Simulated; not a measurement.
# GeH2+ (doublet): PBE, BLYP, r2SCAN over a scan of the distance Ge1–H2, aug-cc-pVDZ

How well do these functionals follow the top wave-function level for GeH2+ (doublet) over a scan of the distance Ge1–H2?

Method: aug-cc-pVDZ, all electrons in the functionals; program: unnamed code, Gaussian basis.

To be run: PBE, BLYP, r2SCAN, at 1.264 Å; 1.363 Å; 1.552 Å; 1.681 Å; 1.861 Å; 2.113 Å; 2.454 Å; 2.877 Å; 3.351 Å; 4.141 Å; 5.405 Å.

20 further runs of the same task are left out: 2 for a known fault of the program, 15 that didn't finish, 3 set aside as unsound or not needed.

## 1. The geometry

The geometry derives from a PBE0/def2-TZVP stationary point (not a proven minimum). One bond is set to the value named and the two fragments are kept rigid. No spin-orbit coupling is included. The filled d shell of Ge may be among the frozen orbitals whatever the setting's name suggests; the logs give the count.

3 atoms, charge 1, spin multiplicity 2.

Atoms are counted from 1 here; the program's logs count them from 0.

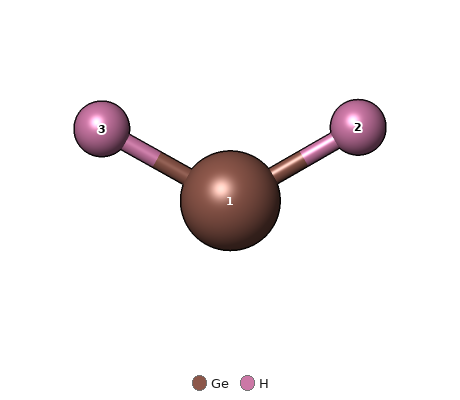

The structure; germanium brown, hydrogen pink; atoms are numbered from 1 in the order of the file.

Coordinates:

| atom | x (Å) | y (Å) | z (Å) |
| --- | --- | --- | --- |
| Ge1 | 0.0000 | -0.0207 | 0.0000 |
| H2 | 0.0000 | 0.7445 | -1.3499 |
| H3 | 0.0000 | 0.7445 | 1.3499 |

No dispersion term is added.

The geometry shown and the zero of energy belong to the point 1.552 Å. The yardstick, FCI, and other wave-function levels (R restricted, U unrestricted, valence and pair active spaces) come from earlier runs.

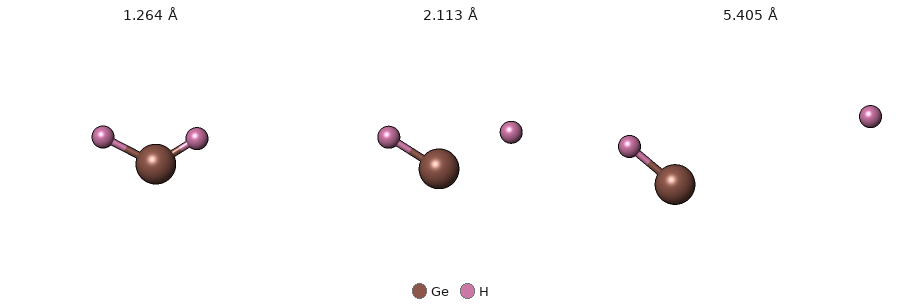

Three points of the scan; sticks are drawn by distance.

## 2. PBE, 1.264 Å

File in.yaml:

```yaml
crystal:
  periodic: [false, false, false]
  atoms:
    - {symbol: Ge, position_ang: [0.000000, -0.018745, -0.003378]}
    - {symbol: H, position_ang: [0.000000, 0.604545, -1.103017]}
    - {symbol: H, position_ang: [0.000000, 0.746375, 1.346484]}
basis:
  gaussian: {orbitals: aug-cc-pVDZ}
total_charge: 1
magnetization: {spin_polarized: true, initial_magnetization: 1}
hamiltonian: {xc: {name: PBE}}
output: {orbitals: {seedname: orbitals}}
```

Run with:

```sh
$ dft run in.yaml --threads 1 --pin off --events-out ev --progress --plain --max-ram 2393MiB
```

Standard output:

```text
Functional definition: PBE
  name "PBE"
  cite "Perdew, Burke & Ernzerhof, Phys. Rev. Lett. 77, 3865 (1996) doi:10.1103/PhysRevLett.77.3865"
  parent pbe
  parameter kappa = 0.804
  parameter beta = 0.06672455060314922
  exchange = pbe_x(kappa = kappa, mu = beta*pi^2/3)
  correlation = pbe_c(beta = beta)
573 factors; their error is unknown
mean field evaluation 1: about -56528.4733 eV, gradient 1.1e1 eV
mean field evaluation 2: about -56529.1767 eV, gradient 5.9e0 eV
mean field evaluation 4: about -56529.4786 eV, gradient 2.2e-1 eV
mean field evaluation 8: about -56529.4564 eV, gradient 3.7e-3 eV
mean field -56529.45640276 eV, -2077.4192057597 hartree, gradient 7.4e-5 eV, S^2 0.751080; 0 other end points of the search recorded, 0 dependent functions left out
reference -56529.45643194 eV, -2077.4192068321 hartree; 17, 16 occupied and 37, 38 virtual orbitals, 573 factors
Total energy: -56529.45643194 eV, -2077.4192068321 hartree
```

Wall time 3 s (1 thread of AMD EPYC, shared host).

From the report: ⟨S²⟩ of the determinant 0.751 (pure doublet: 0.75).

## 3. PBE, 1.363 Å

File in.yaml:

```yaml
crystal:
  periodic: [false, false, false]
  atoms:
    - {symbol: Ge, position_ang: [0.000000, -0.019404, -0.002215]}
    - {symbol: H, position_ang: [0.000000, 0.652704, -1.187981]}
    - {symbol: H, position_ang: [0.000000, 0.745716, 1.347647]}
basis:
  gaussian: {orbitals: aug-cc-pVDZ}
total_charge: 1
magnetization: {spin_polarized: true, initial_magnetization: 1}
hamiltonian: {xc: {name: PBE}}
output: {orbitals: {seedname: orbitals}}
```

The command is unchanged.

Standard output, cut to the lines that bear on the results:

```text
Functional definition: PBE
  name "PBE"
  cite "Perdew, Burke & Ernzerhof, Phys. Rev. Lett. 77, 3865 (1996) doi:10.1103/PhysRevLett.77.3865"
  parent pbe
[...]
573 factors; their error is unknown
[...]
mean field -56530.13755015 eV, -2077.4442374645 hartree, gradient 7.4e-5 eV, S^2 0.751130; 0 other end points of the search recorded, 0 dependent functions left out
reference -56530.13757703 eV, -2077.4442384525 hartree; 17, 16 occupied and 37, 38 virtual orbitals, 573 factors
Total energy: -56530.13757703 eV, -2077.4442384525 hartree
```

It took 3 s on 1 thread of AMD EPYC, shared host.

From the report: ⟨S²⟩ of the determinant 0.751 (pure doublet: 0.75).

## 4. PBE, 1.552 Å

File in.yaml:

```yaml
crystal:
  periodic: [false, false, false]
  atoms:
    - {symbol: Ge, position_ang: [0.000000, -0.020660, 0.000000]}
    - {symbol: H, position_ang: [0.000000, 0.744460, -1.349862]}
    - {symbol: H, position_ang: [0.000000, 0.744460, 1.349862]}
basis:
  gaussian: {orbitals: aug-cc-pVDZ}
total_charge: 1
magnetization: {spin_polarized: true, initial_magnetization: 1}
hamiltonian: {xc: {name: PBE}}
output: {orbitals: {seedname: orbitals}}
```

The command is unchanged.

Standard output, cut to the lines that bear on the results:

```text
Functional definition: PBE
  name "PBE"
  cite "Perdew, Burke & Ernzerhof, Phys. Rev. Lett. 77, 3865 (1996) doi:10.1103/PhysRevLett.77.3865"
  parent pbe
[...]
573 factors; their error is unknown
[...]
mean field -56530.57618754 eV, -2077.4603570914 hartree, gradient 9.9e-6 eV, S^2 0.751340; 0 other end points of the search recorded, 0 dependent functions left out
reference -56530.57621149 eV, -2077.4603579716 hartree; 17, 16 occupied and 37, 38 virtual orbitals, 573 factors
Total energy: -56530.57621149 eV, -2077.4603579716 hartree
```

It took 3.8 s on 1 thread of AMD EPYC, shared host.

From the report: ⟨S²⟩ of the determinant 0.751 (pure doublet: 0.75).

## 5. PBE, 1.681 Å

File in.yaml:

```yaml
crystal:
  periodic: [false, false, false]
  atoms:
    - {symbol: Ge, position_ang: [0.000000, -0.021521, 0.001520]}
    - {symbol: H, position_ang: [0.000000, 0.807395, -1.460896]}
    - {symbol: H, position_ang: [0.000000, 0.743599, 1.351382]}
basis:
  gaussian: {orbitals: aug-cc-pVDZ}
total_charge: 1
magnetization: {spin_polarized: true, initial_magnetization: 1}
hamiltonian: {xc: {name: PBE}}
output: {orbitals: {seedname: orbitals}}
```

Launched as before.

Standard output, cut to the lines that bear on the results:

```text
Functional definition: PBE
  name "PBE"
  cite "Perdew, Burke & Ernzerhof, Phys. Rev. Lett. 77, 3865 (1996) doi:10.1103/PhysRevLett.77.3865"
  parent pbe
[...]
573 factors; their error is unknown
[...]
mean field -56530.51582501 eV, -2077.4581388091 hartree, gradient 2.8e-5 eV, S^2 0.751787; 0 other end points of the search recorded, 0 dependent functions left out
reference -56530.51584898 eV, -2077.4581396900 hartree; 17, 16 occupied and 37, 38 virtual orbitals, 573 factors
Total energy: -56530.51584898 eV, -2077.4581396900 hartree
```

It took 3 s on 1 thread of AMD EPYC, shared host.

From the report: ⟨S²⟩ of the determinant 0.752 (pure doublet: 0.75).

From 1.552 Å: +5.8 kJ/mol.

## 6. PBE, 1.861 Å

File in.yaml:

```yaml
crystal:
  periodic: [false, false, false]
  atoms:
    - {symbol: Ge, position_ang: [0.000000, -0.022720, 0.003634]}
    - {symbol: H, position_ang: [0.000000, 0.894957, -1.615376]}
    - {symbol: H, position_ang: [0.000000, 0.742400, 1.353496]}
basis:
  gaussian: {orbitals: aug-cc-pVDZ}
total_charge: 1
magnetization: {spin_polarized: true, initial_magnetization: 1}
hamiltonian: {xc: {name: PBE}}
output: {orbitals: {seedname: orbitals}}
```

The command is unchanged.

Standard output, cut to the lines that bear on the results:

```text
Functional definition: PBE
  name "PBE"
  cite "Perdew, Burke & Ernzerhof, Phys. Rev. Lett. 77, 3865 (1996) doi:10.1103/PhysRevLett.77.3865"
  parent pbe
[...]
573 factors; their error is unknown
[...]
mean field -56530.21509137 eV, -2077.4470870520 hartree, gradient 1.3e-5 eV, S^2 0.753925; 0 other end points of the search recorded, 0 dependent functions left out
reference -56530.21511676 eV, -2077.4470879851 hartree; 17, 16 occupied and 37, 38 virtual orbitals, 573 factors
Total energy: -56530.21511676 eV, -2077.4470879851 hartree
```

It took 2.5 s on 1 thread of AMD EPYC, shared host.

From the report: ⟨S²⟩ of the determinant 0.754 (pure doublet: 0.75).

From 1.552 Å: +34.8 kJ/mol.

## 7. PBE, 2.113 Å

File in.yaml:

```yaml
crystal:
  periodic: [false, false, false]
  atoms:
    - {symbol: Ge, position_ang: [0.000000, -0.024397, 0.006594]}
    - {symbol: H, position_ang: [0.000000, 1.017542, -1.831647]}
    - {symbol: H, position_ang: [0.000000, 0.740723, 1.356456]}
basis:
  gaussian: {orbitals: aug-cc-pVDZ}
total_charge: 1
magnetization: {spin_polarized: true, initial_magnetization: 1}
hamiltonian: {xc: {name: PBE}}
output: {orbitals: {seedname: orbitals}}
```

The command is unchanged.

Standard output, cut to the lines that bear on the results:

```text
Functional definition: PBE
  name "PBE"
  cite "Perdew, Burke & Ernzerhof, Phys. Rev. Lett. 77, 3865 (1996) doi:10.1103/PhysRevLett.77.3865"
  parent pbe
[...]
573 factors; their error is unknown
[...]
mean field -56529.68857546 eV, -2077.4277379491 hartree, gradient 6.1e-5 eV, S^2 0.766060; 0 other end points of the search recorded, 0 dependent functions left out
reference -56529.68860425 eV, -2077.4277390070 hartree; 17, 16 occupied and 37, 38 virtual orbitals, 573 factors
Total energy: -56529.68860425 eV, -2077.4277390070 hartree
```

Run time: 3.2 s. Hardware: 1 thread of AMD EPYC, shared host.

From the report: ⟨S²⟩ of the determinant 0.766 (pure doublet: 0.75).

From 1.552 Å: +85.6 kJ/mol.

## 8. PBE, 2.454 Å

File in.yaml:

```yaml
crystal:
  periodic: [false, false, false]
  atoms:
    - {symbol: Ge, position_ang: [0.000000, -0.026668, 0.010599]}
    - {symbol: H, position_ang: [0.000000, 1.183423, -2.124301]}
    - {symbol: H, position_ang: [0.000000, 0.738452, 1.360461]}
basis:
  gaussian: {orbitals: aug-cc-pVDZ}
total_charge: 1
magnetization: {spin_polarized: true, initial_magnetization: 1}
hamiltonian: {xc: {name: PBE}}
output: {orbitals: {seedname: orbitals}}
```

Launched as before.

Standard output, cut to the lines that bear on the results:

```text
Functional definition: PBE
  name "PBE"
  cite "Perdew, Burke & Ernzerhof, Phys. Rev. Lett. 77, 3865 (1996) doi:10.1103/PhysRevLett.77.3865"
  parent pbe
[...]
573 factors; their error is unknown
[...]
mean field -56529.18829636 eV, -2077.4093530313 hartree, gradient 4.1e-5 eV, S^2 0.785141; 0 other end points of the search recorded, 0 dependent functions left out
reference -56529.18832956 eV, -2077.4093542511 hartree; 17, 16 occupied and 37, 38 virtual orbitals, 573 factors
Total energy: -56529.18832956 eV, -2077.4093542511 hartree
```

Run time: 3.8 s. Hardware: 1 thread of AMD EPYC, shared host.

From the report: ⟨S²⟩ of the determinant 0.785 (pure doublet: 0.75).

From 1.552 Å: +133.9 kJ/mol.

## 9. PBE, 2.877 Å

File in.yaml:

```yaml
crystal:
  periodic: [false, false, false]
  atoms:
    - {symbol: Ge, position_ang: [0.000000, -0.029484, 0.015567]}
    - {symbol: H, position_ang: [0.000000, 1.389192, -2.487329]}
    - {symbol: H, position_ang: [0.000000, 0.735636, 1.365429]}
basis:
  gaussian: {orbitals: aug-cc-pVDZ}
total_charge: 1
magnetization: {spin_polarized: true, initial_magnetization: 1}
hamiltonian: {xc: {name: PBE}}
output: {orbitals: {seedname: orbitals}}
```

Launched as before.

Standard output, cut to the lines that bear on the results:

```text
Functional definition: PBE
  name "PBE"
  cite "Perdew, Burke & Ernzerhof, Phys. Rev. Lett. 77, 3865 (1996) doi:10.1103/PhysRevLett.77.3865"
  parent pbe
[...]
573 factors; their error is unknown
[...]
mean field -56528.95514355 eV, -2077.4007848235 hartree, gradient 5.3e-5 eV, S^2 0.762909; 1 other end points of the search recorded, 0 dependent functions left out
reference -56528.95518085 eV, -2077.4007861941 hartree; 17, 16 occupied and 37, 38 virtual orbitals, 573 factors
Total energy: -56528.95518085 eV, -2077.4007861941 hartree
```

Run time: 3 s. Hardware: 1 thread of AMD EPYC, shared host.

From the report: ⟨S²⟩ of the determinant 0.763 (pure doublet: 0.75).

From 1.552 Å: +156.4 kJ/mol.

## 10. PBE, 3.351 Å

File in.yaml:

```yaml
crystal:
  periodic: [false, false, false]
  atoms:
    - {symbol: Ge, position_ang: [0.000000, -0.032639, 0.021135]}
    - {symbol: H, position_ang: [0.000000, 1.619770, -2.894126]}
    - {symbol: H, position_ang: [0.000000, 0.732481, 1.370997]}
basis:
  gaussian: {orbitals: aug-cc-pVDZ}
total_charge: 1
magnetization: {spin_polarized: true, initial_magnetization: 1}
hamiltonian: {xc: {name: PBE}}
output: {orbitals: {seedname: orbitals}}
```

The command is unchanged.

Standard output, cut to the lines that bear on the results:

```text
Functional definition: PBE
  name "PBE"
  cite "Perdew, Burke & Ernzerhof, Phys. Rev. Lett. 77, 3865 (1996) doi:10.1103/PhysRevLett.77.3865"
  parent pbe
[...]
573 factors; their error is unknown
[...]
mean field -56528.85086109 eV, -2077.3969525139 hartree, gradient 2.8e-5 eV, S^2 0.752257; 1 other end points of the search recorded, 0 dependent functions left out
reference -56528.85090440 eV, -2077.3969541053 hartree; 17, 16 occupied and 37, 38 virtual orbitals, 573 factors
Total energy: -56528.85090440 eV, -2077.3969541053 hartree
```

Wall time 2.7 s (1 thread of AMD EPYC, shared host).

From the report: ⟨S²⟩ of the determinant 0.752 (pure doublet: 0.75).

From 1.552 Å: +166.5 kJ/mol.

## 11. PBE, 4.141 Å

File in.yaml:

```yaml
crystal:
  periodic: [false, false, false]
  atoms:
    - {symbol: Ge, position_ang: [0.000000, -0.037899, 0.030414]}
    - {symbol: H, position_ang: [0.000000, 2.004067, -3.572121]}
    - {symbol: H, position_ang: [0.000000, 0.727221, 1.380276]}
basis:
  gaussian: {orbitals: aug-cc-pVDZ}
total_charge: 1
magnetization: {spin_polarized: true, initial_magnetization: 1}
hamiltonian: {xc: {name: PBE}}
output: {orbitals: {seedname: orbitals}}
```

The command is unchanged.

Standard output, cut to the lines that bear on the results:

```text
Functional definition: PBE
  name "PBE"
  cite "Perdew, Burke & Ernzerhof, Phys. Rev. Lett. 77, 3865 (1996) doi:10.1103/PhysRevLett.77.3865"
  parent pbe
[...]
573 factors; their error is unknown
[...]
mean field -56528.77101437 eV, -2077.3940182010 hartree, gradient 1.9e-5 eV, S^2 0.750149; 1 other end points of the search recorded, 0 dependent functions left out
reference -56528.77107298 eV, -2077.3940203547 hartree; 17, 16 occupied and 37, 38 virtual orbitals, 573 factors
Total energy: -56528.77107298 eV, -2077.3940203547 hartree
```

Run time: 3.9 s. Hardware: 1 thread of AMD EPYC, shared host.

From the report: ⟨S²⟩ of the determinant 0.750 (pure doublet: 0.75).

From 1.552 Å: +174.2 kJ/mol.

## 12. PBE, 5.405 Å

File in.yaml:

```yaml
crystal:
  periodic: [false, false, false]
  atoms:
    - {symbol: Ge, position_ang: [0.000000, -0.046314, 0.045260]}
    - {symbol: H, position_ang: [0.000000, 2.618942, -4.656914]}
    - {symbol: H, position_ang: [0.000000, 0.718806, 1.395122]}
basis:
  gaussian: {orbitals: aug-cc-pVDZ}
total_charge: 1
magnetization: {spin_polarized: true, initial_magnetization: 1}
hamiltonian: {xc: {name: PBE}}
output: {orbitals: {seedname: orbitals}}
```

Same command.

Standard output, cut to the lines that bear on the results:

```text
Functional definition: PBE
  name "PBE"
  cite "Perdew, Burke & Ernzerhof, Phys. Rev. Lett. 77, 3865 (1996) doi:10.1103/PhysRevLett.77.3865"
  parent pbe
[...]
573 factors; their error is unknown
[...]
mean field -56528.74976946 eV, -2077.3932374650 hartree, gradient 5.5e-6 eV, S^2 0.750035; 3 other end points of the search recorded, 0 dependent functions left out
reference -56528.74983967 eV, -2077.3932400450 hartree; 17, 16 occupied and 37, 38 virtual orbitals, 573 factors
Total energy: -56528.74983967 eV, -2077.3932400450 hartree
```

Run time: 7.5 s. Hardware: 1 thread of AMD EPYC, shared host.

From the report: ⟨S²⟩ of the determinant 0.750 (pure doublet: 0.75).

From 1.552 Å: +176.2 kJ/mol.

## 13. BLYP, 1.264 Å

File in.yaml:

```yaml
crystal:
  periodic: [false, false, false]
  atoms:
    - {symbol: Ge, position_ang: [0.000000, -0.018745, -0.003378]}
    - {symbol: H, position_ang: [0.000000, 0.604545, -1.103017]}
    - {symbol: H, position_ang: [0.000000, 0.746375, 1.346484]}
basis:
  gaussian: {orbitals: aug-cc-pVDZ}
total_charge: 1
magnetization: {spin_polarized: true, initial_magnetization: 1}
hamiltonian: {xc: {name: BLYP}}
```

Same command.

Standard output, cut to the lines that bear on the results:

```text
Functional definition: BLYP
  name "BLYP"
  cite "Becke, Phys. Rev. A 38, 3098 (1988) doi:10.1103/PhysRevA.38.3098"
  cite "Lee, Yang & Parr, Phys. Rev. B 37, 785 (1988) doi:10.1103/PhysRevB.37.785"
[...]
573 factors; their error is unknown
[...]
mean field -56539.76631652 eV, -2077.7980881019 hartree, gradient 1.3e-5 eV, S^2 0.751063; 0 other end points of the search recorded, 0 dependent functions left out
reference -56539.76657788 eV, -2077.7980977067 hartree; 17, 16 occupied and 37, 38 virtual orbitals, 573 factors
Total energy: -56539.76657788 eV, -2077.7980977067 hartree
```

Wall time 4 s (1 thread of AMD EPYC, shared host).

From the report: ⟨S²⟩ of the determinant 0.751 (pure doublet: 0.75).

## 14. BLYP, 1.363 Å

File in.yaml:

```yaml
crystal:
  periodic: [false, false, false]
  atoms:
    - {symbol: Ge, position_ang: [0.000000, -0.019404, -0.002215]}
    - {symbol: H, position_ang: [0.000000, 0.652704, -1.187981]}
    - {symbol: H, position_ang: [0.000000, 0.745716, 1.347647]}
basis:
  gaussian: {orbitals: aug-cc-pVDZ}
total_charge: 1
magnetization: {spin_polarized: true, initial_magnetization: 1}
hamiltonian: {xc: {name: BLYP}}
```

Launched as before.

Standard output, cut to the lines that bear on the results:

```text
Functional definition: BLYP
  name "BLYP"
  cite "Becke, Phys. Rev. A 38, 3098 (1988) doi:10.1103/PhysRevA.38.3098"
  cite "Lee, Yang & Parr, Phys. Rev. B 37, 785 (1988) doi:10.1103/PhysRevB.37.785"
[...]
573 factors; their error is unknown
[...]
mean field -56540.45126779 eV, -2077.8232595970 hartree, gradient 1.6e-5 eV, S^2 0.751160; 0 other end points of the search recorded, 0 dependent functions left out
reference -56540.45152043 eV, -2077.8232688812 hartree; 17, 16 occupied and 37, 38 virtual orbitals, 573 factors
Total energy: -56540.45152043 eV, -2077.8232688812 hartree
```

Wall time 4.2 s (1 thread of AMD EPYC, shared host).

From the report: ⟨S²⟩ of the determinant 0.751 (pure doublet: 0.75).

## 15. BLYP, 1.552 Å

File in.yaml:

```yaml
crystal:
  periodic: [false, false, false]
  atoms:
    - {symbol: Ge, position_ang: [0.000000, -0.020660, 0.000000]}
    - {symbol: H, position_ang: [0.000000, 0.744460, -1.349862]}
    - {symbol: H, position_ang: [0.000000, 0.744460, 1.349862]}
basis:
  gaussian: {orbitals: aug-cc-pVDZ}
total_charge: 1
magnetization: {spin_polarized: true, initial_magnetization: 1}
hamiltonian: {xc: {name: BLYP}}
```

Same command.

Standard output, cut to the lines that bear on the results:

```text
Functional definition: BLYP
  name "BLYP"
  cite "Becke, Phys. Rev. A 38, 3098 (1988) doi:10.1103/PhysRevA.38.3098"
  cite "Lee, Yang & Parr, Phys. Rev. B 37, 785 (1988) doi:10.1103/PhysRevB.37.785"
[...]
573 factors; their error is unknown
[...]
mean field -56540.90457378 eV, -2077.8399182848 hartree, gradient 1.9e-5 eV, S^2 0.751512; 0 other end points of the search recorded, 0 dependent functions left out
reference -56540.90480687 eV, -2077.8399268508 hartree; 17, 16 occupied and 37, 38 virtual orbitals, 573 factors
Total energy: -56540.90480687 eV, -2077.8399268508 hartree
```

Run time: 4.3 s. Hardware: 1 thread of AMD EPYC, shared host.

From the report: ⟨S²⟩ of the determinant 0.752 (pure doublet: 0.75).

## 16. BLYP, 1.681 Å

File in.yaml:

```yaml
crystal:
  periodic: [false, false, false]
  atoms:
    - {symbol: Ge, position_ang: [0.000000, -0.021521, 0.001520]}
    - {symbol: H, position_ang: [0.000000, 0.807395, -1.460896]}
    - {symbol: H, position_ang: [0.000000, 0.743599, 1.351382]}
basis:
  gaussian: {orbitals: aug-cc-pVDZ}
total_charge: 1
magnetization: {spin_polarized: true, initial_magnetization: 1}
hamiltonian: {xc: {name: BLYP}}
```

The command is unchanged.

Standard output, cut to the lines that bear on the results:

```text
Functional definition: BLYP
  name "BLYP"
  cite "Becke, Phys. Rev. A 38, 3098 (1988) doi:10.1103/PhysRevA.38.3098"
  cite "Lee, Yang & Parr, Phys. Rev. B 37, 785 (1988) doi:10.1103/PhysRevB.37.785"
[...]
573 factors; their error is unknown
[...]
mean field -56540.85968266 eV, -2077.8382685667 hartree, gradient 3.3e-5 eV, S^2 0.752186; 0 other end points of the search recorded, 0 dependent functions left out
reference -56540.85991045 eV, -2077.8382769376 hartree; 17, 16 occupied and 37, 38 virtual orbitals, 573 factors
Total energy: -56540.85991045 eV, -2077.8382769376 hartree
```

Wall time 3.4 s (1 thread of AMD EPYC, shared host).

From the report: ⟨S²⟩ of the determinant 0.752 (pure doublet: 0.75).

From 1.552 Å: +4.3 kJ/mol.

## 17. BLYP, 1.861 Å

File in.yaml:

```yaml
crystal:
  periodic: [false, false, false]
  atoms:
    - {symbol: Ge, position_ang: [0.000000, -0.022720, 0.003634]}
    - {symbol: H, position_ang: [0.000000, 0.894957, -1.615376]}
    - {symbol: H, position_ang: [0.000000, 0.742400, 1.353496]}
basis:
  gaussian: {orbitals: aug-cc-pVDZ}
total_charge: 1
magnetization: {spin_polarized: true, initial_magnetization: 1}
hamiltonian: {xc: {name: BLYP}}
```

Same command.

Standard output, cut to the lines that bear on the results:

```text
Functional definition: BLYP
  name "BLYP"
  cite "Becke, Phys. Rev. A 38, 3098 (1988) doi:10.1103/PhysRevA.38.3098"
  cite "Lee, Yang & Parr, Phys. Rev. B 37, 785 (1988) doi:10.1103/PhysRevB.37.785"
[...]
573 factors; their error is unknown
[...]
mean field -56540.58806389 eV, -2077.8282867611 hartree, gradient 1.8e-5 eV, S^2 0.754959; 0 other end points of the search recorded, 0 dependent functions left out
reference -56540.58829608 eV, -2077.8282952937 hartree; 17, 16 occupied and 37, 38 virtual orbitals, 573 factors
Total energy: -56540.58829608 eV, -2077.8282952937 hartree
```

It took 4 s on 1 thread of AMD EPYC, shared host.

From the report: ⟨S²⟩ of the determinant 0.755 (pure doublet: 0.75).

From 1.552 Å: +30.5 kJ/mol.

[end of part 1 of 3]
